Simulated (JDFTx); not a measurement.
**Run report: HfO2, band-structure run**

HfO2 (6 atoms in the cell), computed with Kohn-Sham DFT of a periodic cell, LDA, PseudoDojo-SR-LDA-0.4.1-standard, no spin polarisation (JDFTx 1.7.0 (patched build)).

The structure derives from a Materials Project entry.

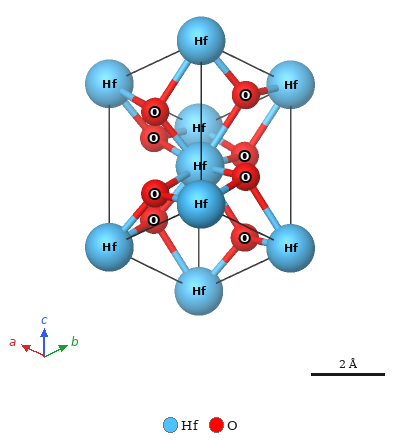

The structure (ball-and-stick view of the cell of the calculation, seen at an oblique angle). An atom can appear more than once, as a periodic image.

## Input
```
lattice Tetragonal 6.7236820798 9.7734012415
coords-type Lattice
ion Hf     0.0000000000     0.0000000000     0.0000000000 1
ion Hf     0.5000000000     0.5000000000     0.5000000000 1
ion O      0.0000000000     0.5000000000     0.1972078800 1
ion O      0.5000000000     0.0000000000     0.3027921200 1
ion O      0.5000000000     0.0000000000     0.8027921200 1
ion O      0.0000000000     0.5000000000     0.6972078800 1

ion-species pseudo/Hf.upf
ion-species pseudo/O.upf
elec-cutoff 42 336
elec-ex-corr lda-PW
elec-smearing Fermi 0.0018374661
elec-n-bands 32
electronic-minimize nIterations 30 energyDiffThreshold 1e-06
davidson-band-ratio 1.3
forces-output-coords Cartesian
include path.kpoints
symmetries none
fix-electron-density run.$VAR

dump-name bands.$VAR
dump End Ecomponents EigStats BandEigs Kpoints Forces
```

## File path.kpoints
```
kpoint +0.0000000000 +0.0000000000 +0.0000000000 0.020000000000
kpoint +0.0000000000 +0.1000000000 +0.0000000000 0.020000000000
kpoint +0.0000000000 +0.2000000000 +0.0000000000 0.020000000000
kpoint +0.0000000000 +0.3000000000 +0.0000000000 0.020000000000
kpoint +0.0000000000 +0.4000000000 +0.0000000000 0.020000000000
kpoint +0.0000000000 +0.5000000000 +0.0000000000 0.020000000000
kpoint +0.1000000000 +0.5000000000 +0.0000000000 0.020000000000
kpoint +0.2000000000 +0.5000000000 +0.0000000000 0.020000000000
kpoint +0.3000000000 +0.5000000000 +0.0000000000 0.020000000000
kpoint +0.4000000000 +0.5000000000 +0.0000000000 0.020000000000
kpoint +0.5000000000 +0.5000000000 +0.0000000000 0.020000000000
kpoint +0.4285714286 +0.4285714286 +0.0000000000 0.020000000000
kpoint +0.3571428571 +0.3571428571 +0.0000000000 0.020000000000
kpoint +0.2857142857 +0.2857142857 +0.0000000000 0.020000000000
kpoint +0.2142857143 +0.2142857143 +0.0000000000 0.020000000000
kpoint +0.1428571429 +0.1428571429 +0.0000000000 0.020000000000
kpoint +0.0714285714 +0.0714285714 +0.0000000000 0.020000000000
kpoint +0.0000000000 +0.0000000000 +0.0000000000 0.020000000000
kpoint +0.0000000000 +0.0000000000 +0.1666666667 0.020000000000
kpoint +0.0000000000 +0.0000000000 +0.3333333333 0.020000000000
kpoint +0.0000000000 +0.0000000000 +0.5000000000 0.020000000000
kpoint +0.0000000000 +0.1000000000 +0.5000000000 0.020000000000
kpoint +0.0000000000 +0.2000000000 +0.5000000000 0.020000000000
kpoint +0.0000000000 +0.3000000000 +0.5000000000 0.020000000000
kpoint +0.0000000000 +0.4000000000 +0.5000000000 0.020000000000
kpoint +0.0000000000 +0.5000000000 +0.5000000000 0.020000000000
kpoint +0.0833333333 +0.5000000000 +0.5000000000 0.020000000000
kpoint +0.1666666667 +0.5000000000 +0.5000000000 0.020000000000
kpoint +0.2500000000 +0.5000000000 +0.5000000000 0.020000000000
kpoint +0.3333333333 +0.5000000000 +0.5000000000 0.020000000000
kpoint +0.4166666667 +0.5000000000 +0.5000000000 0.020000000000
kpoint +0.5000000000 +0.5000000000 +0.5000000000 0.020000000000
kpoint +0.4444444444 +0.4444444444 +0.5000000000 0.020000000000
kpoint +0.3888888889 +0.3888888889 +0.5000000000 0.020000000000
kpoint +0.3333333333 +0.3333333333 +0.5000000000 0.020000000000
kpoint +0.2777777778 +0.2777777778 +0.5000000000 0.020000000000
kpoint +0.2222222222 +0.2222222222 +0.5000000000 0.020000000000
kpoint +0.1666666667 +0.1666666667 +0.5000000000 0.020000000000
kpoint +0.1111111111 +0.1111111111 +0.5000000000 0.020000000000
kpoint +0.0555555556 +0.0555555556 +0.5000000000 0.020000000000
kpoint +0.0000000000 +0.0000000000 +0.5000000000 0.020000000000
kpoint +0.0000000000 +0.5000000000 +0.0000000000 0.020000000000
kpoint +0.0000000000 +0.5000000000 +0.1666666667 0.020000000000
kpoint +0.0000000000 +0.5000000000 +0.3333333333 0.020000000000
kpoint +0.0000000000 +0.5000000000 +0.5000000000 0.020000000000
kpoint +0.5000000000 +0.5000000000 +0.0000000000 0.020000000000
kpoint +0.5000000000 +0.5000000000 +0.1250000000 0.020000000000
kpoint +0.5000000000 +0.5000000000 +0.2500000000 0.020000000000
kpoint +0.5000000000 +0.5000000000 +0.3750000000 0.020000000000
kpoint +0.5000000000 +0.5000000000 +0.5000000000 0.020000000000
```

Launch command:
```bash
jdftx -c 1 -i bands.in -o bands.out
```

## Log
```
*************** JDFTx 1.7.0 (patched build) ***************

Input parsed successfully to the following command list (including defaults):
[... the input with its defaults ...]

---------- Initializing the Grid ----------
R =
[      6.72368            0            0  ]
[            0      6.72368            0  ]
[            0            0       9.7734  ]
unit cell volume = 441.835
G =
[   0.934486          0          0  ]
[          0   0.934486          0  ]
[          0          0   0.642886  ]
Minimum fftbox size, Smin = [  56  56  84  ]
Chosen fftbox size, S = [  56  56  84  ]

---------- Initializing tighter grid for wavefunction operations ----------
R =
[      6.72368            0            0  ]
[            0      6.72368            0  ]
[            0            0       9.7734  ]
unit cell volume = 441.835
G =
[   0.934486          0          0  ]
[          0   0.934486          0  ]
[          0          0   0.642886  ]
Minimum fftbox size, Smin = [  40  40  60  ]
Chosen fftbox size, S = [  40  40  60  ]

---------- Exchange Correlation functional ----------
Initalized Slater LDA exchange.
Initalized Perdew-Wang LDA correlation.

---------- Setting up pseudopotentials ----------
Width of ionic core gaussian charges (only for fluid interactions / plotting) set to 0

Reading pseudopotential file 'pseudo/Hf.upf':
  'Hf' pseudopotential, 'SLA  PW   NOGX NOGC' functional
  Generated using ONCVPSP code by D. R. Hamann
  12 valence electrons, 4 orbitals, 8 projectors, 1001 radial grid points, with lMax = 3
    5S    l: 0   occupation:  2.0   eigenvalue: -2.468627
    5P    l: 1   occupation:  6.0   eigenvalue: -1.312511
    5D    l: 2   occupation:  2.0   eigenvalue: -0.105476
    6S    l: 0   occupation:  2.0   eigenvalue: -0.193355
  Core radius for overlap checks: 2.38 bohrs.

Reading pseudopotential file 'pseudo/O.upf':
  'O' pseudopotential, 'SLA  PW   NOGX NOGC' functional
  Generated using ONCVPSP code by D. R. Hamann
  6 valence electrons, 2 orbitals, 5 projectors, 926 radial grid points, with lMax = 2
    2S    l: 0   occupation:  2.0   eigenvalue: -0.872925
    2P    l: 1   occupation:  4.0   eigenvalue: -0.338004
  Core radius for overlap checks: 1.39 bohrs.

Initialized 2 species with 6 total atoms.

Folded 50 k-points by 1x1x1 to 50 k-points.

---------- Setting up k-points, bands, fillings ----------
No reducable k-points.
Computing the number of bands and number of electrons
Calculating initial fillings.
nElectrons:  48.000000   nBands: 32   nStates: 50

----- Setting up reduced wavefunction bases (one per k-point) -----
average nbasis = 5742.800 , ideal nbasis = 5744.179

---------- Setting up ewald sum ----------
Optimum gaussian width for ewald sums = 2.254092 bohr.
Real space sum over 1089 unit cells with max indices [  5  5  4  ]
Reciprocal space sum over 2873 terms with max indices [  6  6  8  ]

---------- Allocating electronic variables ----------
Reading n from file 'run.n' ... done
Initializing wave functions:  linear combination of atomic orbitals

----------- Band structure minimization -------------
Minimization will be done independently for each quantum number.

---- Minimization of quantum number:     0  [ +0.0000000 +0.0000000 +0.0000000 ]  0.040000000 ----
BandDavidson: Iter:   0  Eband: +0.043364345149490
BandDavidson: Iter:   1  Eband: +0.035881137770975  dEband: -7.483207e-03
BandDavidson: Iter:   2  Eband: +0.035016270769204  dEband: -8.648670e-04
BandDavidson: Iter:   3  Eband: +0.034885681516967  dEband: -1.305893e-04
[... 811 lines of inner loops ...]
BandDavidson: Iter:   9  Eband: +0.036201922247455  dEband: -2.154051e-06
BandDavidson: Iter:  10  Eband: +0.036201133518904  dEband: -7.887286e-07
BandDavidson: Converged (dEband<1.000000e-06)
	FillingsUpdate:  mu: +0.530884558  nElectrons: 48.000000

Dumping 'bands.eigStats' ...
	eMin: -1.800612 at state 0 ( [ +0.000000 +0.000000 +0.000000 ] spin 0 )
	HOMO: +0.409197 at state 40 ( [ +0.000000 +0.000000 +0.500000 ] spin 0 )
	mu  : +0.530885
	LUMO: +0.578081 at state 17 ( [ +0.000000 +0.000000 +0.000000 ] spin 0 )
	eMax: +0.771921 at state 44 ( [ +0.000000 +0.500000 +0.500000 ] spin 0 )
	HOMO-LUMO gap: +0.168884
	Optical gap  : +0.171726 at state 17 ( [ +0.000000 +0.000000 +0.000000 ] spin 0 )
Done!
```

## Results in brief

```tsv
quantity	value
outcome	converged
space group (tolerance 0.01 Å)	P4₂/nmc (137)
electrons treated	48
gap on the band path	4.60 eV
hardware	1 thread of AMD EPYC (Zen 5), 32 GiB of memory available, shared host
wall time	52 s
peak memory	0.25 GiB
```

Points of doubt noted for this run: coarse mesh. Spin–orbit coupling is left out, which matters for Hf.
